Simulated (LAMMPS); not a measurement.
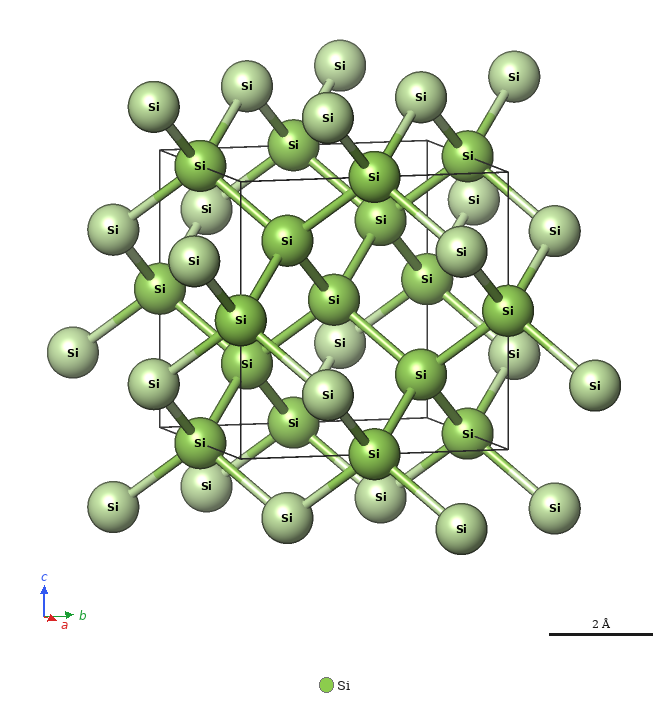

The starting structure (ball-and-stick view of the cell 4 times as large as that of the calculation, set on its symmetry axes, seen slightly off an axis; neighbours outside the cell are drawn fainter). Near neighbours in the crystal (not all of them lie inside the picture): Si has 4 Si at 2.36 Å.

**Geometry relaxation of Si**

System: Si (Fd-3m, 2 atoms in the cell).
Method: classical potential Si.sw (style sw) (LAMMPS 22 Jul 2025 update 4).

The structure derives from an entry of the Crystallography Open Database. The geometry comes from this level: r2SCAN.

Input file:
```
units metal
boundary p p p
atom_style atomic
read_data data.lmp
pair_style sw
pair_coeff * * Si.sw Si
thermo_style custom step pe press pxx pyy pzz pyz pxz pxy vol fmax
thermo_modify format float %.8f
dump 1 all custom 10 dump.lmp id type x y z fx fy fz
dump_modify 1 sort id format float %.8f
thermo 10
fix 1 all box/relax tri 0.0 vmax 0.001
min_style cg
minimize 0.0 1.0e-6 400 4000
minimize 0.0 1.0e-6 400 4000
unfix 1
undump 1
write_dump all custom end.lmp id type x y z modify sort id format float %.8f
run 0
```

File data.lmp:
```
crystal

2 atoms
1 atom types

0.0 3.84966053 xlo xhi
0.0 3.33390381 ylo yhi
0.0 3.14323466 zlo zhi
1.92483026 1.92483026 1.11130127 xy xz yz

Masses

1 28.0850

Atoms

1 1 5.77449079 3.33390381 2.35742599
2 1 3.84966053 2.22260254 1.57161733
```

Run on 1 thread of Intel Xeon @ 2.50GHz (Skylake/Cascade Lake), 189 GiB of memory available, shared host.

Launch command:
```bash
lmp -in in.lmp -log none -nocite
```

What the program printed:
```
using 1 OpenMP thread(s) per MPI task
Reading data file ...
  triclinic box = (0 0 0) to (3.8496605 3.3339038 3.1432347) with tilt (1.9248303 1.9248303 1.1113013)
WARNING: Triclinic box skew is large. LAMMPS will run inefficiently. (src/src/domain.cpp:221)
  1 by 1 by 1 MPI processor grid
  reading atoms ...
  2 atoms
  read_data CPU = 0.003 seconds
Neighbor list info ...
  max neighbors/atom: 2000, page size: 100000
  master list distance cutoff = 5.77118
  ghost atom cutoff = 5.77118
  binsize = 2.88559, bins = 3 2 2
  1 neighbor lists, perpetual/occasional/extra = 1 0 0
  (1) pair sw, perpetual
      attributes: full, newton on
      pair build: full/bin/atomonly
      stencil: full/bin/3d
      bin: standard
Setting up cg style minimization ...
  Unit style    : metal
  Current step  : 0
WARNING: Energy due to 6 extra global DOFs will be included in minimizer energies
 (src/src/min.cpp:222)
Per MPI rank memory allocation (min/avg/max) = 4.209 | 4.209 | 4.209 Mbytes
   Step         PotEng         Press           Pxx            Pyy            Pzz            Pyz            Pxz            Pxy           Volume          Fmax
         0  -8.67251984 -7358.57645969 -7358.57552306 -7358.57301867 -7358.58083733 -0.00049435 0.00203190 0.00287353 40.34152435 0.00000010
        10  -8.67319999 -8.16065915 -16.70667289 0.43762407 -8.21292863 -13.29156553 -11.27401993 -9.16851369 40.04708074 0.00008194
        19  -8.67320000 0.00016393 0.00573477 -0.00561968 0.00037670 0.00263806 0.00603991 0.01242288 40.04675851 0.00000027
Loop time of 0.00150253 on 1 procs for 19 steps with 2 atoms

0.0% CPU use with 1 MPI tasks x 1 OpenMP threads

Minimization stats:
  Stopping criterion = force tolerance
  Energy initial, next-to-last, final =
     -8.67251983654547  -8.67319999983451  -8.67319999983452
  Force two-norm initial, final = 0.3209197 6.3974848e-07
  Force max component initial, final = 0.18528319 3.5942661e-07
  Final line search alpha, max atom move = 1 3.5942661e-07
  Iterations, force evaluations = 19 36

MPI task timing breakdown:
Section |  min time  |  avg time  |  max time  |%varavg| %total
---------------------------------------------------------------
Pair    | 0.00016939 | 0.00016939 | 0.00016939 |   0.0 | 11.27
Neigh   | 0          | 0          | 0          |   0.0 |  0.00
Comm    | 0.00064098 | 0.00064098 | 0.00064098 |   0.0 | 42.66
Output  | 7.736e-05  | 7.736e-05  | 7.736e-05  |   0.0 |  5.15
Modify  | 0          | 0          | 0          |   0.0 |  0.00
Other   |            | 0.0006148  |            |       | 40.92

Nlocal:              2 ave           2 max           2 min
Histogram: 1 0 0 0 0 0 0 0 0 0
Nghost:            248 ave         248 max         248 min
Histogram: 1 0 0 0 0 0 0 0 0 0
Neighs:              0 ave           0 max           0 min
Histogram: 1 0 0 0 0 0 0 0 0 0
FullNghs:           68 ave          68 max          68 min
Histogram: 1 0 0 0 0 0 0 0 0 0

Total # of neighbors = 68
Ave neighs/atom = 34
Neighbor list builds = 0
Dangerous builds = 0
Setting up cg style minimization ...
  Unit style    : metal
  Current step  : 19
WARNING: Energy due to 6 extra global DOFs will be included in minimizer energies
 (src/src/min.cpp:222)
Per MPI rank memory allocation (min/avg/max) = 5.459 | 5.459 | 5.459 Mbytes
   Step         PotEng         Press           Pxx            Pyy            Pzz            Pyz            Pxz            Pxy           Volume          Fmax
        19  -8.67320000 0.00016393 0.00573477 -0.00561968 0.00037670 0.00263806 0.00603991 0.01242288 40.04675851 0.00000027
        20  -8.67320000 -0.00023847 0.00490077 -0.00549662 -0.00011957 0.00322976 -0.00203846 -0.00264226 40.04675852 0.00000017
Loop time of 0.000133827 on 1 procs for 1 steps with 2 atoms

23.9% CPU use with 1 MPI tasks x 1 OpenMP threads

Minimization stats:
  Stopping criterion = force tolerance
  Energy initial, next-to-last, final =
     -8.67319999983452  -8.67319999983452  -8.67319999983453
  Force two-norm initial, final = 6.3895124e-07 3.6493679e-07
  Force max component initial, final = 3.5854905e-07 1.7340505e-07
  Final line search alpha, max atom move = 1 1.7340505e-07
  Iterations, force evaluations = 1 2

MPI task timing breakdown:
Section |  min time  |  avg time  |  max time  |%varavg| %total
---------------------------------------------------------------
Pair    | 1.419e-05  | 1.419e-05  | 1.419e-05  |   0.0 | 10.60
Neigh   | 0          | 0          | 0          |   0.0 |  0.00
Comm    | 6.754e-06  | 6.754e-06  | 6.754e-06  |   0.0 |  5.05
Output  | 0          | 0          | 0          |   0.0 |  0.00
Modify  | 0          | 0          | 0          |   0.0 |  0.00
Other   |            | 0.0001129  |            |       | 84.35

Nlocal:              2 ave           2 max           2 min
Histogram: 1 0 0 0 0 0 0 0 0 0
Nghost:            248 ave         248 max         248 min
Histogram: 1 0 0 0 0 0 0 0 0 0
Neighs:              0 ave           0 max           0 min
Histogram: 1 0 0 0 0 0 0 0 0 0
FullNghs:           68 ave          68 max          68 min
Histogram: 1 0 0 0 0 0 0 0 0 0

Total # of neighbors = 68
Ave neighs/atom = 34
Neighbor list builds = 0
Dangerous builds = 0
WARNING: No fixes with time integration, atoms won't move
Setting up Verlet run ...
  Unit style    : metal
  Current step  : 20
  Time step     : 0.001
Per MPI rank memory allocation (min/avg/max) = 3.084 | 3.084 | 3.084 Mbytes
   Step         PotEng         Press           Pxx            Pyy            Pzz            Pyz            Pxz            Pxy           Volume          Fmax
        20  -8.67320000 -0.00023847 0.00490077 -0.00549662 -0.00011957 0.00322976 -0.00203846 -0.00264226 40.04675852 0.00000017
Loop time of 1.213e-06 on 1 procs for 0 steps with 2 atoms

82.4% CPU use with 1 MPI tasks x 1 OpenMP threads

MPI task timing breakdown:
Section |  min time  |  avg time  |  max time  |%varavg| %total
---------------------------------------------------------------
Pair    | 0          | 0          | 0          |   0.0 |  0.00
Neigh   | 0          | 0          | 0          |   0.0 |  0.00
Comm    | 0          | 0          | 0          |   0.0 |  0.00
Output  | 0          | 0          | 0          |   0.0 |  0.00
Modify  | 0          | 0          | 0          |   0.0 |  0.00
Other   |            | 1.213e-06  |            |       |100.00

Nlocal:              2 ave           2 max           2 min
Histogram: 1 0 0 0 0 0 0 0 0 0
Nghost:            248 ave         248 max         248 min
Histogram: 1 0 0 0 0 0 0 0 0 0
Neighs:              0 ave           0 max           0 min
Histogram: 1 0 0 0 0 0 0 0 0 0
FullNghs:           68 ave          68 max          68 min
Histogram: 1 0 0 0 0 0 0 0 0 0

Total # of neighbors = 68
Ave neighs/atom = 34
Neighbor list builds = 0
Dangerous builds = 0
```

Trajectory as extended XYZ (Å, eV, eV/Å), 4 frames, from step=0 to step=20:
```
2
Lattice="3.8497 0.0000 0.0000 1.9248 3.3339 0.0000 1.9248 1.1113 3.1432" Properties=species:S:1:pos:R:3:forces:R:3 step=0 energy=-8.67252 pressure_GPa=-0.74
Si    5.7745    3.3339    2.3574    0.0000   0.0000   0.0000
Si    3.8497    2.2226    1.5716    0.0000   0.0000   0.0000
2
Lattice="3.8403 0.0000 0.0000 1.9202 3.3258 0.0000 1.9202 1.1087 3.1356" Properties=species:S:1:pos:R:3:forces:R:3 step=10 energy=-8.67320 pressure_GPa=-0.00
Si    5.7652    3.3299    2.3555   -0.0001   0.0000   0.0000
Si    3.8450    2.2213    1.5716    0.0001   0.0000   0.0000
2
Lattice="3.8403 0.0000 0.0000 1.9201 3.3258 0.0000 1.9201 1.1086 3.1356" Properties=species:S:1:pos:R:3:forces:R:3 step=19 energy=-8.67320 pressure_GPa=0.00
Si    5.7651    3.3298    2.3555    0.0000   0.0000   0.0000
Si    3.8450    2.2212    1.5716    0.0000   0.0000   0.0000
2
Lattice="3.8403 0.0000 0.0000 1.9201 3.3258 0.0000 1.9201 1.1086 3.1356" Properties=species:S:1:pos:R:3:forces:R:3 step=20 energy=-8.67320 pressure_GPa=-0.00
Si    5.7651    3.3298    2.3555    0.0000   0.0000   0.0000
Si    3.8450    2.2212    1.5716    0.0000   0.0000   0.0000
```

Summary:

| quantity | value |
| --- | --- |
| outcome | converged |
| space group (tolerance 0.01 Å) | Fd-3m (227) |
| potential energy | −8.6732 eV |
| pressure | 0.00 GPa |
| final volume | 40.05 Å³ |
| final cell | a = 3.840 Å, b = 3.840 Å, c = 3.840 Å, α = 60.00°, β = 60.00°, γ = 60.00° |
| peak memory | 0.028 GiB |

Run time: the LAMMPS run behind this (2 atoms in its input) took 0.39 s of wall time on one thread of Intel Xeon at 2.5 GHz (Skylake/Cascade Lake). The machine was shared with other jobs.
